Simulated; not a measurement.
# BP, AlP and GaP: how the bands change down the column

BP, AlP and GaP in one structure type (F4̄3m), each computed with LDA. They differ in one element alone, B, Al and Ga, which stand in one column of the periodic table. Each panel has its zero at its own valence-band top.

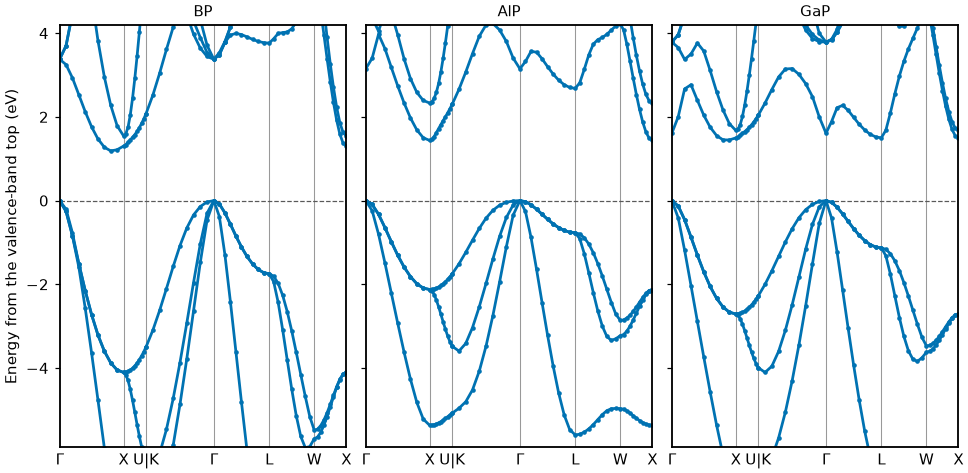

| compound | a (Å) | gap on the path (eV) | kind | valence top | conduction bottom |
| --- | --- | --- | --- | --- | --- |
| BP | 4.54 | 1.19 | indirect | Γ | between X and Γ (about 20 % of the way from X) |
| AlP | 5.45 | 1.44 | indirect | Γ | X |
| GaP | 5.45 | 1.45 | indirect | Γ | between X and Γ (about 10 % of the way from X) |

From BP to GaP the gap rises at each step, from 1.19 to 1.45 eV. All three gaps are indirect on this path.

What the underlying runs cost (SCF and bands, LDA, 2 atoms, k-mesh 8×8×8, cutoff 420 eV), all on 12 threads of Arm Neoverse V2, shared host:

| formula | wall time |
| --- | --- |
| BP | 1.2 s |
| AlP | 1.6 s |
| GaP | 1.9 s |
